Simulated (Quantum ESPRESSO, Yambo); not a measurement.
# Beyond one shot: Mg2Ge (Fm-3m), part 2 of 2

Aim: iterate the self-energy on Mg2Ge (Fm-3m) and follow the gap from cycle to cycle.

Quantum ESPRESSO 7.5 and Yambo 5.3.0; PBE and many-body steps on it, plane waves. Known limits of the many-body steps: not at the basis limit; no spin-orbit coupling; coarse k mesh.

So far. Step 5 (evGW0, cycle 1): Against G0W0 in Yambo (4×4×4 mesh, 116 bands, screening to 149.7 eV, Godby-Needs plasmon pole), the gap moves by +0.031 eV. Step 6 (evGW0, cycle 2): Against the cycle before, the gap moves by +0.003 eV.

The database entry behind the starting cell differs from later determinations by our own check (0.1 to 0.3 % short, probably kX units), so it need not match the best structure at ambient conditions.

## 7. evGW, cycle 1

This step: evGW on PBE, plane waves, norm-conserving pseudopotentials.

gw5.in

```
HF_and_locXC
gw0
dyson
ppa
em1d
rim_cut
RandQpts= 1000000
RandGvec= 1 RL
EXXRLvcs= 116 Ry
VXCRLvcs= 464 Ry
Chimod= "HARTREE"
% BndsRnXp
 1 | 116 |
%
NGsBlkXp= 11 Ry
% LongDrXp
 1 | 1 | 1 |
%
% GbndRnge
 1 | 116 |
%
DysSolver= "n"
ExtendOut
PPAPntXp= 27.21138 eV
% QPkrange
 1 | 8 | 18 | 26 |
%
GfnQPdb= "E < ./gw2/ndb.QP"
XfnQPdb= "E < ./gw2/ndb.QP"
```

The run is started by

```
$ OMP_NUM_THREADS=1 mpirun -n 4 yambo -F gw5.in -J gw5 -C gw5 > gw5.log
```

The log of the run:

```text
 Yambo, version 5.3.0

 [02] CORE Variables Setup
 =========================

  [... cell, symmetries and grids as in the set-up ...]

  [02.05] Energies & Occupations
  ==============================

  [X] === General ===
  [X] Electronic Temperature                        :  0.000000  0.000000 [eV K]
  [X] Bosonic    Temperature                        :  0.000000  0.000000 [eV K]
  [X] Finite Temperature mode                       : no
  [X] El. density                                   :  0.64752E+24 [cm-3]
[...]
Sx RL components                                 :   9305

   QP @ state[ 1 ] K range                          :   1   8
   QP @ state[ 1 ] b range                          :  18  26
   GF energies kind                                 : Perdew, Burke & Ernzerhof(X)+Perdew, Burke & Ernzerhof(C)+ E < ./gw2/ndb.QP + @E Fit
   GF WF`s kind                                     : Perdew, Burke & Ernzerhof(X)+Perdew, Burke & Ernzerhof(C)
   Xs energies kind                                 : Perdew, Burke & Ernzerhof(X)+Perdew, Burke & Ernzerhof(C)
   Xs WF`s kind                                     : Perdew, Burke & Ernzerhof(X)+Perdew, Burke & Ernzerhof(C)

 [15] Game Over & Game summary
```

This step gave:

```yaml
quasiparticle_gap_on_the_mesh: 0.5049 eV
gap_of_the_density_functional_on_the_mesh: 0.1347 eV
k_of_the_valence_top: 0, 0, 0
k_of_the_conduction_bottom: 0, -0.5, -0.5
least_direct_quasiparticle_gap_on_the_computed_points: 1.719 eV
```

Against G0W0 in Yambo (4×4×4 mesh, 116 bands, screening to 149.7 eV, Godby-Needs plasmon pole), the gap moves by +0.075 eV.

The program's own table gives 0.563 eV, which is too large where the input levels are shifted: this version takes Σc at the unshifted level E₀, yet steps from the shifted one. The value above is the Newton step from E₀, E₀ + Z(Σc + Σx − Vxc), rebuilt from the printed columns.

## 8. evGW, cycle 2

gw6.in, as its differences from gw5.in of step 7:

```diff
@@ -27,3 +27,3 @@
 %
-GfnQPdb= "E < ./gw2/ndb.QP"
-XfnQPdb= "E < ./gw2/ndb.QP"
+GfnQPdb= "E < ./gw5_fix/ndb.QP"
+XfnQPdb= "E < ./gw5_fix/ndb.QP"
```

The run is started by

```
$ OMP_NUM_THREADS=1 mpirun -n 4 yambo -F gw6.in -J gw6 -C gw6 > gw6.log
```

The log of the run:

```text
 Yambo, version 5.3.0

 [02] CORE Variables Setup
 =========================

  [... cell, symmetries and grids as in the set-up ...]

  [02.05] Energies & Occupations
  ==============================

  [X] === General ===
  [X] Electronic Temperature                        :  0.000000  0.000000 [eV K]
  [X] Bosonic    Temperature                        :  0.000000  0.000000 [eV K]
  [X] Finite Temperature mode                       : no
  [X] El. density                                   :  0.64752E+24 [cm-3]
[...]
Sx RL components                                 :   9305

   QP @ state[ 1 ] K range                          :   1   8
   QP @ state[ 1 ] b range                          :  18  26
   GF energies kind                                 : Perdew, Burke & Ernzerhof(X)+Perdew, Burke & Ernzerhof(C)+ E < ./gw2/ndb.QP + @E Fit+ E < ./gw5_fix/
   GF WF`s kind                                     : Perdew, Burke & Ernzerhof(X)+Perdew, Burke & Ernzerhof(C)
   Xs energies kind                                 : Perdew, Burke & Ernzerhof(X)+Perdew, Burke & Ernzerhof(C)
   Xs WF`s kind                                     : Perdew, Burke & Ernzerhof(X)+Perdew, Burke & Ernzerhof(C)

 [15] Game Over & Game summary
```

Numbers from this step:

| Item | Value |
| --- | --- |
| quasiparticle gap on the mesh | 0.5236 eV |
| gap of the density functional on the mesh | 0.1347 eV |
| k of the valence top | 0, 0, 0 |
| k of the conduction bottom | 0, -0.5, -0.5 |
| least direct quasiparticle gap on the computed points | 1.743 eV |

Against the cycle before, the gap moves by +0.019 eV.

The program's own table gives 0.595 eV, which is too large where the input levels are shifted: this version takes Σc at the unshifted level E₀, yet steps from the shifted one. The value above is the Newton step from E₀, E₀ + Z(Σc + Σx − Vxc), rebuilt from the printed columns.

## 9. evGW, cycle 3

gw7.in, as its differences from gw6.in of step 8:

```diff
@@ -27,3 +27,3 @@
 %
-GfnQPdb= "E < ./gw5_fix/ndb.QP"
-XfnQPdb= "E < ./gw5_fix/ndb.QP"
+GfnQPdb= "E < ./gw6_fix/ndb.QP"
+XfnQPdb= "E < ./gw6_fix/ndb.QP"
```

The run is started by

```
$ OMP_NUM_THREADS=1 mpirun -n 4 yambo -F gw7.in -J gw7 -C gw7 > gw7.log
```

The log of the run:

```text
 Yambo, version 5.3.0

 [02] CORE Variables Setup
 =========================

  [... cell, symmetries and grids as in the set-up ...]

  [02.05] Energies & Occupations
  ==============================

  [X] === General ===
  [X] Electronic Temperature                        :  0.000000  0.000000 [eV K]
  [X] Bosonic    Temperature                        :  0.000000  0.000000 [eV K]
  [X] Finite Temperature mode                       : no
  [X] El. density                                   :  0.64752E+24 [cm-3]
[...]
Sx RL components                                 :   9305

   QP @ state[ 1 ] K range                          :   1   8
   QP @ state[ 1 ] b range                          :  18  26
   GF energies kind                                 : Perdew, Burke & Ernzerhof(X)+Perdew, Burke & Ernzerhof(C)+ E < ./gw2/ndb.QP + @E Fit+ E < ./gw5_fix/
   GF WF`s kind                                     : Perdew, Burke & Ernzerhof(X)+Perdew, Burke & Ernzerhof(C)
   Xs energies kind                                 : Perdew, Burke & Ernzerhof(X)+Perdew, Burke & Ernzerhof(C)
   Xs WF`s kind                                     : Perdew, Burke & Ernzerhof(X)+Perdew, Burke & Ernzerhof(C)

 [15] Game Over & Game summary
```

This step gave:

```
quasiparticle gap on the mesh                         : 0.5288 eV
gap of the density functional on the mesh             : 0.1347 eV
k of the valence top                                  : 0, 0, 0
k of the conduction bottom                            : 0, -0.5, -0.5
least direct quasiparticle gap on the computed points : 1.749 eV
```

Against the cycle before, the gap moves by +0.005 eV.

The program's own table gives 0.603 eV, which is too large where the input levels are shifted: this version takes Σc at the unshifted level E₀, yet steps from the shifted one. The value above is the Newton step from E₀, E₀ + Z(Σc + Σx − Vxc), rebuilt from the printed columns.

## 10. The runs together

| run | mesh | bands | screening cutoff (eV) | DFT gap (eV) | gap on the mesh (eV) | direct (eV) |
| --- | --- | --- | --- | --- | --- | --- |
| G0W0 | 4×4×4 | 116 | 149.7 | 0.135 | 0.430 | 1.615 |
| evGW0, cycle 1 | 4×4×4 | 116 | 149.7 | 0.135 | 0.461 | 1.674 |
| evGW0, cycle 2 | 4×4×4 | 116 | 149.7 | 0.135 | 0.464 | 1.680 |
| evGW, cycle 1 | 4×4×4 | 116 | 149.7 | 0.135 | 0.505 | 1.719 |
| evGW, cycle 2 | 4×4×4 | 116 | 149.7 | 0.135 | 0.524 | 1.743 |
| evGW, cycle 3 | 4×4×4 | 116 | 149.7 | 0.135 | 0.529 | 1.749 |

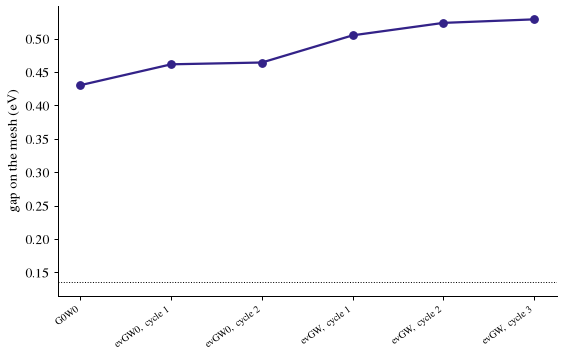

The gap through the cycles; the dotted line is the starting gap.

## 11. Outcome

| Item | Value |
| --- | --- |
| G0W0 | 0.430 eV |
| evGW0, cycle 1 | 0.461 eV |
| evGW0, cycle 2 | 0.464 eV |
| evGW, cycle 1 | 0.505 eV |
| evGW, cycle 2 | 0.524 eV |
| evGW, cycle 3 | 0.529 eV |
| known limits | not at the basis limit; no spin-orbit coupling; coarse k mesh |

In words: evGW0 ends at 0.46 eV, +0.03 eV from G0W0, after 2 cycles; the last moved the gap by 0.003 eV. evGW ends at 0.53 eV, +0.10 eV from G0W0, after 3 cycles; the last moved the gap by 0.005 eV. Bands and cutoff are finite, so the gap is not at the basis limit. The miss can reach some tenths of an eV and take either sign; the mesh is an error of its own. The 4×4×4 mesh is coarse for this cell, which bears on the long-range parts of exchange and screening. The many-body steps are scalar-relativistic: spin-orbit coupling is not in them.

[Paths, hosts, dates, memory and timing lines, banners, echoed tables and standing remarks are left out of the program output.]

[Logs are printed without paths, hosts, clocks, repeated set-up lines and the standing remarks that a program may print on its own settings, such as how far it seeks lower states.]

[Runs of the session that timed out or met a known fault of the program may be left out.]

[Hosts, paths, dates, database ids (printed as entryN), source tags and the programs' standing remarks are cut or masked in the printed files.]
